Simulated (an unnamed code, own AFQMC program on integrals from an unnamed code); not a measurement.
# CH3Al (singlet): quantum Monte Carlo beside coupled cluster at scale of all distances = 0.873, cc-pVDZ

Aim: compute CH3Al (singlet) with auxiliary-field quantum Monte Carlo on the same integrals as coupled cluster, and set the energies side by side.

The runs use the unnamed code, Gaussian basis, and an in-house AFQMC program on its integrals; all values are calculated; cc-pVDZ, frozen cores.

To be run: PBE (unrestricted); r2SCAN (unrestricted); PBE0 (unrestricted); B3LYP (unrestricted); wB97M-V (unrestricted); B2PLYP (unrestricted); CCSD(T) on RHF; CCSDT(Q) on RHF; Phaseless AFQMC, CISD trial on RHF; UHF.

3 further runs of the same task are left out: 3 that didn't finish.

### 1 The system

The geometry derives from a PBE0/def2-TZVP stationary point (not a proven minimum). All distances are scaled together.

5 atoms, charge 0, spin multiplicity 1.

Atoms are counted from 1 here; the program's logs count them from 0.

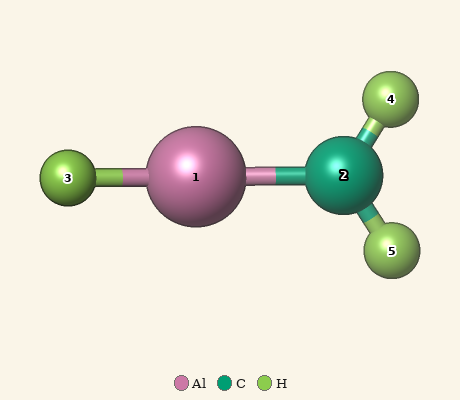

The geometry (aluminium pink, carbon teal, hydrogen green); atoms are numbered from 1 in the order of the file.

### 2 PBE (unrestricted)

in.yaml reads:

```yaml
crystal:
  periodic: [false, false, false]
  atoms:
    - {symbol: Al, position_ang: [-0.019990, 0.000000, 0.510660]}
    - {symbol: C, position_ang: [0.039335, -0.000001, -1.043888]}
    - {symbol: H, position_ang: [0.140220, 0.000001, 1.874298]}
    - {symbol: H, position_ang: [-0.036908, 0.796619, -1.552541]}
    - {symbol: H, position_ang: [-0.036908, -0.796620, -1.552541]}
basis:
  gaussian: {orbitals: cc-pVDZ}
magnetization: {spin_polarized: true, initial_magnetization: 0}
hamiltonian: {xc: {name: PBE}}
output: {orbitals: {seedname: orbitals}}
```

On the command line:

```
dft run in.yaml --threads 1 --pin off --events-out ev --progress --plain --max-ram 1382MiB
```

What it wrote:

```text
Functional definition: PBE
  name "PBE"
  cite "Perdew, Burke & Ernzerhof, Phys. Rev. Lett. 77, 3865 (1996) doi:10.1103/PhysRevLett.77.3865"
  parent pbe
  parameter kappa = 0.804
  parameter beta = 0.06672455060314922
  exchange = pbe_x(kappa = kappa, mu = beta*pi^2/3)
  correlation = pbe_c(beta = beta)
607 factors; their error is unknown
mean field evaluation 1: about -7655.3415 eV, gradient 5.5e1 eV
mean field evaluation 2: about -7567.6087 eV, gradient 9.8e1 eV
mean field evaluation 4: about -7671.2554 eV, gradient 1.0e1 eV
mean field evaluation 8: about -7672.1114 eV, gradient 4.0e-2 eV
mean field evaluation 16: about -7672.0899 eV, gradient 1.4e-5 eV
mean field -7672.08993600 eV, -281.9441048186 hartree, gradient 1.4e-5 eV, S^2 0.000000; 0 other end points of the search recorded, 0 dependent functions left out
reference -7672.08996936 eV, -281.9441060448 hartree; 11, 11 occupied and 36, 36 virtual orbitals, 607 factors
Total energy: -7672.08996936 eV, -281.9441060448 hartree
```

Wall time 0.6 s (1 thread of Intel Xeon 6975P-C (Granite Rapids), shared host).

From the report: ⟨S²⟩ of the determinant 0.000 (pure singlet: 0.00).

### 3 r2SCAN (unrestricted)

Changes to in.yaml since step 2:

```diff
@@ -11,3 +11,2 @@
 magnetization: {spin_polarized: true, initial_magnetization: 0}
-hamiltonian: {xc: {name: PBE}}
-output: {orbitals: {seedname: orbitals}}
+hamiltonian: {xc: {name: r2SCAN}}
```

The command is unchanged.

What it wrote:

```text
Functional definition: r2SCAN
  name "r2SCAN"
  cite "Furness, Kaplan, Ning, Perdew & Sun, J. Phys. Chem. Lett. 11, 8208 (2020) doi:10.1021/acs.jpclett.0c02405"
  cite "Furness, Kaplan, Ning, Perdew & Sun, J. Phys. Chem. Lett. 11, 9248 (2020) doi:10.1021/acs.jpclett.0c03077"
  parent r2scan
  parameter k0 = 0.174
  parameter k1 = 0.065
  parameter a1 = 4.9479
  exchange = r2scan_x(k0 = k0, k1 = k1, a1 = a1)
  correlation = r2scan_c
607 factors; their error is unknown
mean field evaluation 1: about -7662.0198 eV, gradient 5.1e1 eV
mean field evaluation 2: about -7602.5787 eV, gradient 9.0e1 eV
mean field evaluation 4: about -7675.6861 eV, gradient 7.1e0 eV
mean field evaluation 8: about -7676.0574 eV, gradient 1.0e-1 eV
mean field evaluation 16: about -7674.5303 eV, gradient 6.2e0 eV
mean field -7676.05744779 eV, -282.0899081876 hartree, gradient 3.4e-5 eV, S^2 0.000000; 1 other end points of the search recorded, 0 dependent functions left out
reference -7676.05746116 eV, -282.0899086792 hartree; 11, 11 occupied and 36, 36 virtual orbitals, 607 factors
Total energy: -7676.05746116 eV, -282.0899086792 hartree
```

It took 1.3 s on 1 thread of Intel Xeon 6975P-C (Granite Rapids), shared host.

From the report: ⟨S²⟩ of the determinant 0.000 (pure singlet: 0.00).

### 4 PBE0 (unrestricted)

Changes to in.yaml since step 3:

```diff
@@ -11,2 +11,3 @@
 magnetization: {spin_polarized: true, initial_magnetization: 0}
-hamiltonian: {xc: {name: r2SCAN}}
+hamiltonian: {xc: {name: PBE0}}
+output: {orbitals: {seedname: orbitals}}
```

The command is unchanged.

What it wrote:

```text
Functional definition: PBE0
  name "PBE0"
  cite "Adamo & Barone, J. Chem. Phys. 110, 6158 (1999) doi:10.1063/1.478522"
  cite "Perdew, Burke & Ernzerhof, Phys. Rev. Lett. 77, 3865 (1996) doi:10.1103/PhysRevLett.77.3865"
  parent pbe
  parameter a = 0.25
  parameter kappa = 0.804
  parameter beta = 0.06672455060314922
  exchange = (1 - a)*pbe_x(kappa = kappa, mu = beta*pi^2/3) + a*exact_x
  correlation = pbe_c(beta = beta)
441 factors; integrals over basis functions are off by at most 1.1e-3 eV
mean field evaluation 1: about -7661.3470 eV, gradient 4.6e1 eV
mean field evaluation 2: about -7629.8334 eV, gradient 7.3e1 eV
mean field evaluation 4: about -7672.8930 eV, gradient 2.5e0 eV
mean field evaluation 8: about -7673.0119 eV, gradient 3.6e-1 eV
mean field evaluation 16: about -7673.0127 eV, gradient 4.1e-5 eV
mean field -7673.01270936 eV, -281.9780161141 hartree, gradient 4.1e-5 eV, S^2 0.000000; 0 other end points of the search recorded, 0 dependent functions left out
reference -7673.01273481 eV, -281.9780170493 hartree; 11, 11 occupied and 36, 36 virtual orbitals, 441 factors
Total energy: -7673.01273481 eV, -281.9780170493 hartree
```

Wall time 0.75 s (1 thread of Intel Xeon 6975P-C (Granite Rapids), shared host).

From the report: ⟨S²⟩ of the determinant 0.000 (pure singlet: 0.00).

### 5 B3LYP (unrestricted)

Changes to in.yaml since step 4:

```diff
@@ -11,3 +11,2 @@
 magnetization: {spin_polarized: true, initial_magnetization: 0}
-hamiltonian: {xc: {name: PBE0}}
-output: {orbitals: {seedname: orbitals}}
+hamiltonian: {xc: {name: B3LYP}}
```

Launched as before.

What it wrote:

```text
Functional definition: B3LYP
  name "B3LYP"
  cite "Stephens, Devlin, Chabalowski & Frisch, J. Phys. Chem. 98, 11623 (1994) doi:10.1021/j100096a001"
  cite "Becke, Phys. Rev. A 38, 3098 (1988) doi:10.1103/PhysRevA.38.3098"
  cite "Lee, Yang & Parr, Phys. Rev. B 37, 785 (1988) doi:10.1103/PhysRevB.37.785"
  cite "Vosko, Wilk & Nusair, Can. J. Phys. 58, 1200 (1980) doi:10.1139/p80-159"
  parameter a0 = 0.2
  parameter ax = 0.72
  parameter ac = 0.81
  exchange = (1 - a0 - ax)*slater_x + ax*b88_x + a0*exact_x
  correlation = (1 - ac)*vwn_rpa_c + ac*lyp_c
441 factors; integrals over basis functions are off by at most 1.1e-3 eV
mean field evaluation 1: about -7664.7689 eV, gradient 5.0e1 eV
mean field evaluation 2: about -7619.6565 eV, gradient 8.3e1 eV
mean field evaluation 4: about -7678.1099 eV, gradient 4.0e0 eV
mean field evaluation 8: about -7678.2876 eV, gradient 2.4e-1 eV
mean field evaluation 16: about -7678.2880 eV, gradient 6.3e-6 eV
mean field -7678.28801620 eV, -282.1718800647 hartree, gradient 6.3e-6 eV, S^2 0.000000; 0 other end points of the search recorded, 0 dependent functions left out
reference -7678.28821587 eV, -282.1718874025 hartree; 11, 11 occupied and 36, 36 virtual orbitals, 441 factors
Total energy: -7678.28821587 eV, -282.1718874025 hartree
```

Wall time 0.75 s (1 thread of Intel Xeon 6975P-C (Granite Rapids), shared host).

From the report: ⟨S²⟩ of the determinant 0.000 (pure singlet: 0.00).

### 6 wB97M-V (unrestricted)

Changes to in.yaml since step 5:

```diff
@@ -11,2 +11,3 @@
 magnetization: {spin_polarized: true, initial_magnetization: 0}
-hamiltonian: {xc: {name: B3LYP}}
+hamiltonian: {xc: {name: wB97M-V}}
+output: {orbitals: {seedname: orbitals}}
```

Launched as before.

What it wrote:

```text
Functional definition: wB97M-V
  name "wB97M-V"
  cite "Mardirossian & Head-Gordon, J. Chem. Phys. 144, 214110 (2016) doi:10.1063/1.4952647"
  cite "Becke, J. Chem. Phys. 107, 8554 (1997) doi:10.1063/1.475007"
  cite "Vydrov & Van Voorhis, J. Chem. Phys. 133, 244103 (2010) doi:10.1063/1.3521275"
  # Of w^i u^j: cxij and so on, Table III.
  parameter omega = 0.3/bohr
  parameter cx = 0.15
  parameter cx01 = 1.007
  parameter cx10 = 0.259
  parameter css00 = 0.443
  parameter css04 = -1.437
  parameter css10 = -4.535
  parameter css20 = -3.390
  parameter css43 = 4.278
  parameter cos00 = 1.000
  parameter cos10 = 1.358
  parameter cos20 = 2.924
  parameter cos21 = -8.812
  parameter cos60 = -1.390
  parameter cos61 = 9.142
  parameter b = 6.0
  parameter c = 0.01
  gx(w, u) = 1 - cx + cx01*u + cx10*w
  gss(w, u) = css00 + css04*u^4 + css10*w + css20*w^2 + css43*w^4*u^3
  gos(w, u) = cos00 + cos10*w + (cos20 + cos21*u)*w^2 + (cos60 + cos61*u)*w^6
  exchange = spin_sum(e_x_unif_sr(omega)*gx(b97_w, b97_u_x)) + cx*exact_x_sr(omega) + exact_x_lr(omega)
  correlation = spin_sum(e_c_pw_mod_same_spin*gss(b97_w, b97_u_same))
      + integral(e_c_pw_mod_opposite_spin*gos(b97_w_opposite, b97_u_opposite)) + vv10(b, c)
441 factors; integrals over basis functions are off by at most 1.1e-3 eV
165 factors; integrals over basis functions are off by at most 2.0e-5 eV
mean field evaluation 1: about -7668.1705 eV, gradient 3.9e1 eV
mean field evaluation 2: about -7665.4115 eV, gradient 4.3e1 eV
mean field evaluation 4: about -7676.4047 eV, gradient 5.6e-1 eV
mean field evaluation 8: about -7676.4503 eV, gradient 5.8e-2 eV
mean field evaluation 16: about -7676.4503 eV, gradient 2.6e-5 eV
mean field -7676.45033786 eV, -282.1043466314 hartree, gradient 2.6e-5 eV, S^2 0.000000; 0 other end points of the search recorded, 0 dependent functions left out
reference -7676.45037886 eV, -282.1043481383 hartree; 11, 11 occupied and 36, 36 virtual orbitals, 441 factors
Total energy: -7676.45037886 eV, -282.1043481383 hartree
```

It took 2.8 s on 1 thread of Intel Xeon 6975P-C (Granite Rapids), shared host.

From the report: ⟨S²⟩ of the determinant 0.000 (pure singlet: 0.00).

### 7 B2PLYP (unrestricted)

Changes to in.yaml since step 6:

```diff
@@ -11,3 +11,3 @@
 magnetization: {spin_polarized: true, initial_magnetization: 0}
-hamiltonian: {xc: {name: wB97M-V}}
-output: {orbitals: {seedname: orbitals}}
+hamiltonian: {xc: {name: B2PLYP}}
+correlation: {electrons: outside_noble_gas}
```

Launched as before.

What it wrote:

```text
Functional definition: B2PLYP
  name "B2PLYP"
  cite "Grimme, J. Chem. Phys. 124, 034108 (2006) doi:10.1063/1.2148954"
  cite "Becke, Phys. Rev. A 38, 3098 (1988) doi:10.1103/PhysRevA.38.3098"
  cite "Lee, Yang & Parr, Phys. Rev. B 37, 785 (1988) doi:10.1103/PhysRevB.37.785"
  parameter a = 0.53
  parameter c = 0.27
  exchange = (1 - a)*b88_x + a*exact_x
  correlation = (1 - c)*lyp_c + c*(mp2_os + mp2_ss)
441 factors; integrals over basis functions are off by at most 1.1e-3 eV
mean field evaluation 1: about -7662.7282 eV, gradient 3.9e1 eV
mean field evaluation 2: about -7662.7709 eV, gradient 3.9e1 eV
mean field evaluation 4: about -7670.9831 eV, gradient 4.2e0 eV
mean field evaluation 8: about -7671.1439 eV, gradient 8.6e-2 eV
mean field evaluation 16: about -7671.1440 eV, gradient 7.9e-6 eV
mean field evaluation 32: about -7665.0386 eV, gradient 2.3e1 eV
mean field -7671.14395013 eV, -281.9093404793 hartree, gradient 7.9e-6 eV, S^2 0.000000; 4 other end points of the search recorded, 0 dependent functions left out
6 core orbitals not correlated: weight in the atoms' cores, before any rotation towards them, 1.000 or more for the frozen orbitals, at most 0.000 for the correlated occupied ones
reference -7671.14407726 eV, -281.9093451509 hartree; 5, 5 occupied and 36, 36 virtual orbitals, 441 factors
second order -6.82500090 eV of doubles, -0.00000000 eV of singles
Total energy: -7672.98682750 eV, -281.9770649733 hartree
```

It took 1.4 s on 1 thread of Intel Xeon 6975P-C (Granite Rapids), shared host.

From the report: ⟨S²⟩ of the determinant 0.000 (pure singlet: 0.00).

[end of part 1 of 2]
